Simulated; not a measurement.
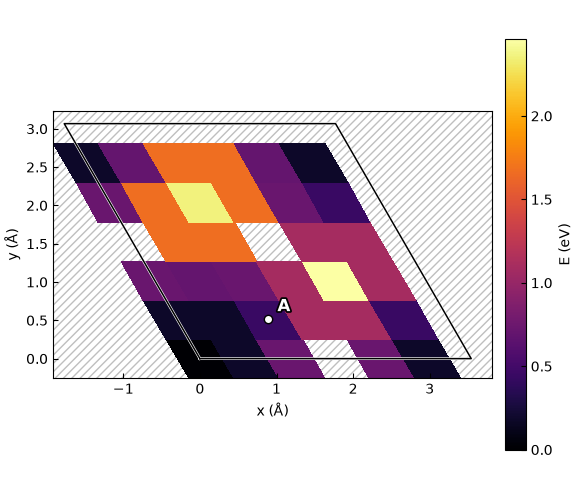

N on a two-dimensional sheet of PtS₂ (1T type) (3 atoms of substrate and one adsorbate in a 1 × 1 cell). N is moved over the surface cell; relaxed at each place: the height of the adsorbate's atoms; substrate rigid; the origin of the map has the adsorbate above S3. Places are given modulo a cell vector. The map is drawn in real space over the plane of the surface. The grid has 6 × 6 points; 9 points were computed and 24 follow by symmetry. At 3 points there is no value. All energies are given in eV relative to the lowest grid point. Energies and slopes of some neighbouring points disagree (a jump in structure or state, or too coarse a mesh). The magnetic moment jumps between some neighbouring points. With one adsorbate in each 1 × 1 cell, its nearest image is 3.5 Å away, so neighbouring adsorbates interact. Computed with an electronic-structure code, DFT PBE+D3(BJ), scalar-relativistic, plane waves, PAW. Settings: cutoff 420 eV, k-mesh 9×9×1, gaussian smearing 0.05 eV, spin-polarised.

In the figure: one coloured cell a grid point, the outline of one cell of the plane, hatched blanks where no value was computed, the point A.

Which way does the force act at A, and how strong is it?

A, at (2/6, 1/6) of the cell vectors, is not a stationary point. The computed force is 0.91 eV/Å in the plane, pointing down and left in the picture (components −0.79 and −0.46 eV/Å).

PAW datasets: the set soft_1.

Timing: a run of the calculation behind this (4 atoms in its input) took 8.6 min (wall time) on one thread of AMD EPYC 9R45 (Zen 5). Command: `dft run input.yaml --threads 1 --pin off --max-ram 3072MiB --backend cpu --events-out ev --progress --plain --runs-dir out`. The host was shared, so the time is rough. The program was a development build.
